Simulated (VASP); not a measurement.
Run report: Co2PdO4, single-point calculation (part 1 of 2)

The run: single-point calculation of Co2PdO4 (slab, 7 atoms in the cell). Method and program: Kohn-Sham DFT of a periodic cell, LDA, VASP PAW LDA potentials, minimal, spin-polarised (VASP 6.6.1).

The structure derives from an entry of the Crystallography Open Database. It belongs to a series of runs on one base structure; here: mixing = MAXMIX=10; the (0 0 1) slab of CoPdO2, cut from the database cell, not relaxed.

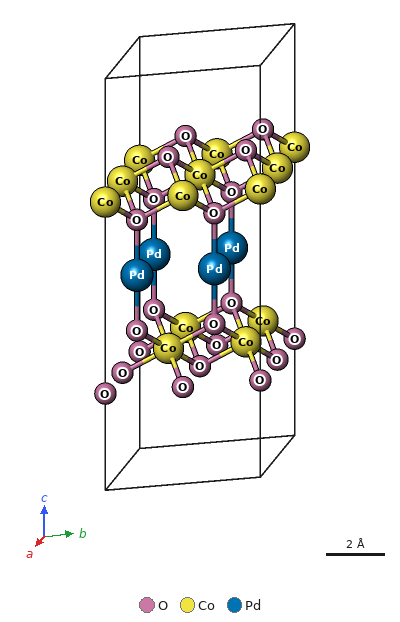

The input geometry (ball-and-stick view of the 2 × 2 repeat of the cell, with the vacuum cut short, seen slightly off an axis). Near neighbours in the crystal (not all of them lie inside the picture): O has 3 Co at 1.91 Å; O has 3 Co at 1.91 Å and 1 Pd at 2.01 Å; Co has 6 O at 1.91 Å; Pd has 2 O at 2.01 Å.

### INCAR
```
PREC = Accurate ; ENCUT = 500
EDIFF = 1E-7 ; ISMEAR = 0
SIGMA = 0.02 ; LREAL = False
LASPH = True ; NELM = 100
ALGO = Normal ; ISIF = 2
LWAVE = False ; LCHARG = False
ISPIN = 2 ; MAGMOM = 0 0 0 0 2 2 0
LORBIT = 11 ; LMAXMIX = 4
GGA = CA ; MAXMIX = 10
```

### KPOINTS
```
regular mesh
0
Gamma
  8 8 1
```

### POSCAR
```
Co2PdO4
1.0
    2.8449990154      0.0000000000      0.0000000000
   -1.4224995077      2.4638414211      0.0000000000
    0.0000000000      0.0000000000     22.9095160000
O Co Pd
4 2 1
Direct
    0.0000000000      0.0000000000      0.3273748778
    0.6666666667      0.3333333333      0.4124712194
    0.6666666667      0.3333333333      0.5875287806
    0.3333333333      0.6666666667      0.6726251222
    0.3333333333      0.6666666667      0.3699230486
    0.0000000000      0.0000000000      0.6300769514
    0.6666666667      0.3333333333      0.5000000000
```

Run on 1 thread of Intel Xeon (Granite Rapids), 64 GiB of memory available, shared host.

Run as:
```bash
cat potpaw_LDA.64/O/POTCAR potpaw_LDA.64/Co/POTCAR potpaw_LDA.64/Pd/POTCAR > POTCAR
mpirun -np 1 vasp_std > vasp.out
```

### OSZICAR
```
N       E                     dE             d eps       ncg     rms          rms(c)
DAV:   1     0.530379947460E+03    0.53038E+03   -0.23633E+04  1320   0.147E+03
DAV:   2     0.253506793291E+02   -0.50503E+03   -0.46545E+03  1547   0.374E+02
DAV:   3    -0.608458776471E+02   -0.86197E+02   -0.83203E+02  1671   0.173E+02
DAV:   4    -0.646714931762E+02   -0.38256E+01   -0.37433E+01  1503   0.406E+01
DAV:   5    -0.647985407561E+02   -0.12705E+00   -0.12684E+00  1613   0.714E+00    0.400E+01
DAV:   6    -0.106991579473E+03   -0.42193E+02   -0.21609E+02  1759   0.203E+02    0.107E+02
DAV:   7    -0.842387674574E+02    0.22753E+02   -0.47815E+01  1581   0.492E+01    0.728E+01
DAV:   8    -0.101141331067E+03   -0.16903E+02   -0.18296E+02  2241   0.146E+02    0.749E+01
DAV:   9    -0.625803042089E+02    0.38561E+02   -0.20170E+02  2000   0.105E+02    0.286E+01
DAV:  10    -0.592211922572E+02    0.33591E+01   -0.73147E+00  1791   0.202E+01    0.229E+01
DAV:  11    -0.552421243362E+02    0.39791E+01   -0.25976E+00  2009   0.202E+01    0.149E+01
DAV:  12    -0.541881175956E+02    0.10540E+01   -0.54713E-01  2027   0.662E+00    0.137E+01
DAV:  13    -0.526592970608E+02    0.15288E+01   -0.72475E-01  2090   0.114E+01    0.114E+01
DAV:  14    -0.522609089730E+02    0.39839E+00   -0.52634E-01  1989   0.744E+00    0.786E+00
DAV:  15    -0.516494835912E+02    0.61143E+00   -0.98620E-01  1979   0.179E+01    0.418E+00
DAV:  16    -0.517553370482E+02   -0.10585E+00   -0.75710E-01  2006   0.100E+01    0.525E+00
DAV:  17    -0.516525818060E+02    0.10276E+00   -0.20523E-01  1891   0.592E+00    0.311E+00
DAV:  18    -0.516615278626E+02   -0.89461E-02   -0.53572E-02  1668   0.181E+00    0.223E+00
DAV:  19    -0.516736487544E+02   -0.12121E-01   -0.14484E-02  1749   0.129E+00    0.205E+00
DAV:  20    -0.516599649237E+02    0.13684E-01   -0.80997E-03  1925   0.165E+00    0.151E+00
DAV:  21    -0.516650594011E+02   -0.50945E-02   -0.67909E-02  1970   0.320E+00    0.163E+00
DAV:  22    -0.516583099948E+02    0.67494E-02   -0.15797E-02  1988   0.108E+00    0.103E+00
DAV:  23    -0.516588609231E+02   -0.55093E-03   -0.91769E-04  1513   0.229E-01    0.935E-01
DAV:  24    -0.516658577664E+02   -0.69968E-02   -0.11435E-02  1601   0.602E-01    0.884E-01
DAV:  25    -0.516702252628E+02   -0.43675E-02   -0.73502E-03  1739   0.562E-01    0.493E-01
DAV:  26    -0.516732143112E+02   -0.29890E-02   -0.11109E-03  1755   0.324E-01    0.226E-01
DAV:  27    -0.516736797940E+02   -0.46548E-03   -0.10314E-03  1916   0.229E-01    0.823E-02
DAV:  28    -0.516738419080E+02   -0.16211E-03   -0.13025E-04  1630   0.979E-02    0.631E-02
DAV:  29    -0.516738607809E+02   -0.18873E-04   -0.11575E-04  1863   0.765E-02    0.211E-02
DAV:  30    -0.516738680910E+02   -0.73100E-05   -0.15151E-05  1582   0.319E-02    0.743E-03
DAV:  31    -0.516738758187E+02   -0.77277E-05   -0.35478E-06  1735   0.359E-02    0.134E-02
DAV:  32    -0.516738768187E+02   -0.99999E-06   -0.32994E-06  1581   0.327E-02    0.403E-03
DAV:  33    -0.516738836815E+02   -0.68628E-05   -0.11209E-06  1368   0.714E-03    0.283E-03
DAV:  34    -0.516738907844E+02   -0.71028E-05   -0.54414E-07  1249   0.344E-03    0.205E-03
DAV:  35    -0.516738961588E+02   -0.53744E-05   -0.26175E-07  1219   0.224E-03    0.181E-03
DAV:  36    -0.516739004011E+02   -0.42424E-05   -0.30566E-07   948   0.442E-03    0.185E-03
DAV:  37    -0.516739027267E+02   -0.23255E-05   -0.14719E-07   881   0.247E-03    0.910E-04
DAV:  38    -0.516739055136E+02   -0.27869E-05   -0.59176E-08   891   0.124E-03    0.656E-04
DAV:  39    -0.516739068933E+02   -0.13797E-05   -0.18260E-08   807   0.701E-04    0.504E-04
DAV:  40    -0.516739078236E+02   -0.93024E-06   -0.55001E-08   921   0.105E-03    0.431E-04
DAV:  41    -0.516739079536E+02   -0.13002E-06   -0.55925E-09   721   0.590E-04    0.217E-04
DAV:  42    -0.516739079610E+02   -0.74069E-08   -0.36639E-09   700   0.466E-04
   1 F= -.51673908E+02 E0= -.51673055E+02  d E =-.170596E-02  mag=     1.1562
```

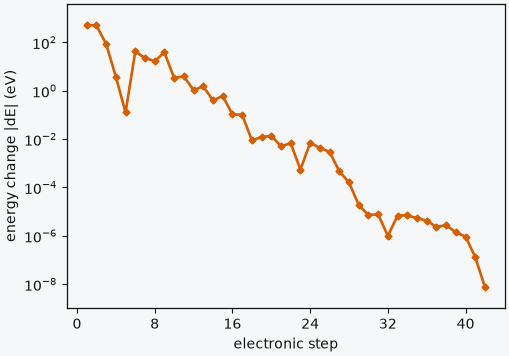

Convergence of the self-consistent field: energy change |dE| against the electronic step. It takes 42 electronic steps. The density is held fixed in the first few steps, and dE rises again when its update begins.

### Parts of OUTCAR
```
PREC = Accurate
   ENCUT = 500
   EDIFF = 1E-7
   ISMEAR = 0
   LREAL = False
   LASPH = True
   NELM = 100
   ISIF = 2
   ISPIN = 2
   LORBIT = 11
   GGA = CA

 Found     10 irreducible k-points:

 Following reciprocal coordinates:
            Coordinates               Weight
  0.000000  0.000000  0.000000      1.000000
  0.125000  0.000000  0.000000      6.000000
  0.250000  0.000000  0.000000      6.000000
  0.375000  0.000000  0.000000      6.000000
  0.500000  0.000000  0.000000      3.000000
  0.125000  0.125000  0.000000      6.000000
   k-points           NKPTS =     10   k-points in BZ     NKDIM =     10   number of bands    NBANDS=     33
   number of dos      NEDOS =    301   number of ions     NIONS =      7
   total plane-waves  NPLWV =  96768
   dimension x,y,z NGX =    24 NGY =   24 NGZ =  168
   dimension x,y,z NGXF=    48 NGYF=   48 NGZF=  336
   ions per type =               4   2   1
   NGX,Y,Z   is equivalent  to a cutoff of  14.02, 14.02, 12.19 a.u.
   NGXF,Y,Z  is equivalent  to a cutoff of  28.05, 28.05, 24.38 a.u.
 SYSTEM =  unknown system
   PREC   = accura    normal or accurate (medium, high low for compatibility)
   ISTART =      0    job   : 0-new  1-cont  2-samecut
   ICHARG =      2    charge: 1-file 2-atom 10-const
   ISPIN  =      2    spin polarized calculation?
   LNONCOLLINEAR =      F non collinear calculations
   LSORBIT =      F    spin-orbit coupling
   LASPH  =      T    aspherical Exc in radial PAW
   ENCUT  =  500.0 eV  36.75 Ry    6.06 a.u.   5.19  5.19 41.77*2*pi/ulx,y,z
   NELM   =    100;   NELMIN=  2; NELMDL= -5     # of ELM steps
   EDIFF  = 0.1E-06   stopping-criterion for ELM
   LREAL  =      F    real-space projection
   EDIFFG = 0.1E-05   stopping-criterion for IOM
   NSW    =      0    number of steps for IOM
   IBRION =     -1    ionic relax: 0-MD 1-quasi-New 2-CG
   NFREE  =      0    steps in history (QN), initial steepest desc. (CG)
   ISIF   =      2    stress and relaxation
   ISYM   =      2    0-nonsym 1-usesym 2-fastsym
   POTIM  = 0.5000    time-step for ionic-motion
   TEBEG  =    0.0;   TEEND  =   0.0 temperature during run
   PSTRESS=    0.0 pullay stress
   NELECT =      52.0000    total number of electrons
   NUPDOWN=      -1.0000    fix difference up-down
   EMIN   =  10.00;   EMAX   =-10.00  energy-range for DOS
   EFERMI =   0.00;   METHOD = LEGACY
   ISMEAR =     0;   SIGMA  =   0.02  broadening in eV -4-tet -1-fermi 0-gaus
   EFERMI_NEDOS =   21; number of points for ismear=-14 and -15
   IALGO  =     38    algorithm
   IMIX   =      4    mixing-type and parameters
     AMIX     =   0.40;   BMIX     =  1.00
     AMIX_MAG =   1.60;   BMIX_MAG =  1.00
  volume/ion in A,a.u.               =      22.94       154.81
  Fermi-wavevector in a.u.,A,eV,Ry     =   1.124188  2.124408 17.195030  1.263799
  Thomas-Fermi vector in A             =   2.260859
   LORBIT       =     11    0 simple, 1 ext, 2 COOP (PROOUT), +10 PAW based schemes
   GGA     = CA    functional components
   LHFCALC =     F    Hartree Fock is set to
   AEXX    =    0.0000 exact exchange contribution
   IVDW    =     0    specifies the selected vdW correction
   LEPSILON=     F    determine dielectric tensor
   LRPA    =     F    only Hartree local field effects (RPA)
 spin polarized calculation
 Gauss-broadening in eV      SIGMA  =   0.02
  energy-cutoff  :      500.00
  volume of cell :      160.59
 maximum number of plane-waves:      4101
 NGX is ok and might be reduce to    24
   NGX = 11   NGY = 11   NGZ = 83

 number of electron      52.0000010 magnetization       1.1561821

 Free energy of the ion-electron system (eV)
  ---------------------------------------------------
  ext. energy  EPLUGINS =         0.00000000
  ---------------------------------------------------
  free energy    TOTEN  =       -51.67390796 eV

  energy without entropy =      -51.67220200  energy(sigma->0) =      -51.67305498

 E-fermi :  -1.9386     XC(G=0):  -5.9438     alpha+bet : -5.7881

 val. band max:       -1.9669350658   @ k =   0.3750   0.2500   0.0000
 cond. band min:      -1.9325165379   @ k =   0.2500   0.1250   0.0000
 fundamental gap:      0.0344185279
 Fermi energy:        -1.9385803695

 spin component 1

 k-point     1 :       0.0000    0.0000    0.0000
  band No.  band energies     occupation
      1     -21.8604      1.00000
      2     -21.7226      1.00000
      3     -19.6116      1.00000
      4     -19.5324      1.00000
      5      -9.3575      1.00000
      6      -8.3522      1.00000
      7      -7.4828      1.00000
      8      -7.4828      1.00000
      9      -7.4135      1.00000
     10      -7.4135      1.00000
     11      -6.9149      1.00000
     12      -5.2201      1.00000
     13      -4.5193      1.00000
     14      -4.3673      1.00000
     15      -4.3673      1.00000
     16      -4.3529      1.00000
     17      -4.3529      1.00000
     18      -3.8162      1.00000
     19      -3.8162      1.00000
     20      -3.4429      1.00000
     21      -3.4429      1.00000
     22      -3.4379      1.00000
     23      -3.4379      1.00000
     24      -2.6514      1.00000
     25      -2.6514      1.00000
     26      -2.2888      1.00000
     27      -2.2191      1.00000
     28       0.1595      0.00000
     29       0.1595      0.00000
     30       0.2934      0.00000
     31       0.2934      0.00000
     32       1.6802      0.00000
     33       3.8727      0.00000

 k-point     2 :       0.1250    0.0000    0.0000
  band No.  band energies     occupation
      1     -21.6944      1.00000
      2     -21.5518      1.00000
      3     -19.5819      1.00000
      4     -19.5115      1.00000
      5      -9.2825      1.00000
      6      -8.2807      1.00000
      7      -7.6128      1.00000
      8      -7.5928      1.00000
      9      -7.3953      1.00000
     10      -7.3157      1.00000
     11      -6.5347      1.00000
     12      -5.2445      1.00000
     13      -4.9382      1.00000
     14      -4.7979      1.00000
     15      -4.7232      1.00000
     16      -4.4613      1.00000
     17      -4.4493      1.00000
     18      -4.1839      1.00000
     19      -4.0579      1.00000
     20      -3.5384      1.00000
     21      -3.3726      1.00000
     22      -3.1014      1.00000
     23      -2.9007      1.00000
     24      -2.7929      1.00000
     25      -2.4794      1.00000
     26      -2.2396      1.00000
     27      -2.1083      1.00000
     28      -0.2874      0.00000
     29      -0.1062      0.00000
     30       0.0528      0.00000
     31       0.1890      0.00000
     32       1.8581      0.00000
     33       4.6542      0.00000

 k-point     3 :       0.2500    0.0000    0.0000
  band No.  band energies     occupation
      1     -21.2745      1.00000
      2     -21.1162      1.00000
      3     -19.5038      1.00000
      4     -19.4575      1.00000
      5      -9.1454      1.00000
      6      -8.3779      1.00000
      7      -7.8304      1.00000
      8      -7.6130      1.00000
      9      -7.2127      1.00000
     10      -7.0995      1.00000
     11      -6.4143      1.00000
     12      -6.3382      1.00000
     13      -5.7928      1.00000
     14      -5.1990      1.00000
     15      -5.0063      1.00000
     16      -4.8357      1.00000
     17      -4.3145      1.00000
     18      -3.7832      1.00000
     19      -3.6645      1.00000
     20      -3.3882      1.00000
     21      -3.3544      1.00000
     22      -3.0145      1.00000
     23      -2.8894      1.00000
     24      -2.5850      1.00000
     25      -2.3534      1.00000
     26      -2.3369      1.00000
     27      -2.1542      1.00000
     28      -0.9578      0.00000
     29      -0.6193      0.00000
     30      -0.0855      0.00000
     31       0.0579      0.00000
     32       2.0926      0.00000
     33       6.3588      0.00000

 k-point     4 :       0.3750    0.0000    0.0000
  band No.  band energies     occupation
      1     -20.8306      1.00000
      2     -20.6469      1.00000
      3     -19.4030      1.00000
      4     -19.3875      1.00000
      5      -9.1082      1.00000
      6      -8.7383      1.00000
      7      -8.5372      1.00000
      8      -7.7647      1.00000
      9      -7.1134      1.00000
     10      -6.9588      1.00000
     11      -6.6124      1.00000
     12      -6.2975      1.00000
     13      -5.9653      1.00000
     14      -5.3769      1.00000
     15      -5.2712      1.00000
     16      -5.1919      1.00000
     17      -4.7693      1.00000
     18      -3.7987      1.00000
     19      -3.3679      1.00000
     20      -3.2009      1.00000
     21      -3.0997      1.00000
     22      -2.7276      1.00000
     23      -2.5963      1.00000
     24      -2.5597      1.00000
     25      -2.5261      1.00000
     26      -2.4049      1.00000
     27      -2.0749      1.00000
     28      -0.9088      0.00000
     29      -0.5476      0.00000
     30      -0.0532      0.00000
     31       0.1005      0.00000
     32       2.0388      0.00000
     33       7.7928      0.00000
```

Run time: the LDA single point behind this (7 atoms in its input) took 3.1 min of wall time on one MPI rank of Intel Xeon 6975P-C (Granite Rapids). The machine was shared with other jobs.
